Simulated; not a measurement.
# Formation energy of N_O in ZnO

N on an O site (N_O) in ZnO (P6₃mc), in a supercell of 128 atoms. The total energies were computed with PBEsol. Formation energies are given with chemical potentials of the pure elements. For O that is the O-rich limit. Other conditions shift all charge states alike, by an amount that depends on the compounds of N too. The solid line is the lowest formation energy, dotted lines continue each charge state, and the slope is the charge.

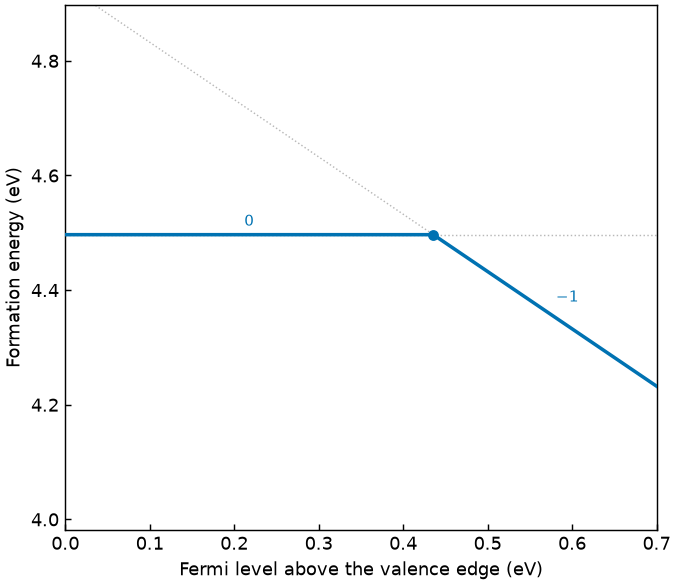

As the Fermi level rises through the gap, the lowest state goes 0 → −1. The transition level is ε(0/−1) = 0.44 eV above the valence edge.

Charge states from 0 to −1 were run. The corrections for finite cell size reach 0.16 eV. PBEsol gives a gap of 0.70 eV, probably less than the measured one, and it can misplace deep levels by several tenths of an eV. The chemical potential of N is that of the pure element; where a compound with the host's elements holds it more firmly, the true limit is lower, which raises all these energies alike and leaves the levels alone.

Wall times in the study that this comes from, which may hold more runs than are used here, on shared hosts:

| run | level | formula | atoms | charge | k-mesh | cutoff | hardware | runs | wall time |
| --- | --- | --- | --- | --- | --- | --- | --- | --- | --- |
| cell relaxation | PBEsol | ZnO | 4 | 0 | 10×10×6 | 420 eV | 1 × NVIDIA GB200 with 32 threads of Arm Neoverse V2 | 1 | 2.6 s |
| DFPT phonons | PBEsol | ZnO | 4 | 0 | 9×9×5 | 420 eV | 1 × NVIDIA GB200 with 32 threads of Arm Neoverse V2 | 1 | 7.2 s |
| relaxation of atoms | PBEsol | ZnO | 128 | 0 | 1×1×1 | 420 eV | 1 × NVIDIA GB200 with 32 threads of Arm Neoverse V2 | 2 | 2.3 to 6.2 s each |
| SCF | PBEsol | ZnO | 4 | 0 | 10×10×6 | 420 eV | 1 × NVIDIA GB200 with 32 threads of Arm Neoverse V2 | 1 | 1.4 s |
| SCF | PBEsol | ZnO | 128 | 0 | 1×1×1 | 420 eV | 1 × NVIDIA GB200 with 32 threads of Arm Neoverse V2 | 1 | 1.9 s |
| relaxation of atoms | PBEsol | Zn64NO63 | 128 | -1 | 1×1×1 | 420 eV | 1 × NVIDIA GB200 with 32 threads of Arm Neoverse V2 | 1 | 9.7 s |
| relaxation of atoms | PBEsol, spin-polarised | Zn64NO63 | 128 | 0 | 1×1×1 | 420 eV | 1 × NVIDIA GB200 with 32 threads of Arm Neoverse V2 | 1 | 18 s |
| relaxation of atoms | PBEsol | ZnO | 16 | 0 | 2×2×2 | 420 eV | 1 × NVIDIA GB200 with 32 threads of Arm Neoverse V2 | 1 | 1.7 s |
| SCF, from a saved state | PBEsol | Zn64NO63 | 128 | -1 | 1×1×1 | 420 eV | 1 × NVIDIA GB200 with 32 threads of Arm Neoverse V2 | 2 | 2.4 to 3.5 s each |
| SCF, from a saved state | PBEsol, spin-polarised | Zn64NO63 | 128 | 0 | 1×1×1 | 420 eV | 1 × NVIDIA GB200 with 32 threads of Arm Neoverse V2 | 1 | 3.1 s |
| SCF and bands | PBEsol | ZnO | 16 | 0 | 2×2×2 | 420 eV | 1 × NVIDIA GB200 with 32 threads of Arm Neoverse V2 | 2 | 3.1 s each |
| SCF and fields at the nuclei, from a saved state | PBEsol, spin-polarised | Zn64NO63 | 128 | 0 | 1×1×1 | 420 eV | 1 × NVIDIA GB200 with 32 threads of Arm Neoverse V2 | 1 | 7.3 s |
| place-levels (post-processing) | PBEsol | Zn64NO63 | 128 | 0 | – | – | 32 threads of Arm Neoverse V2 | 1 | 0.16 s |

Each time is that of one step. Some steps read the files of earlier runs, which need not all be listed here.
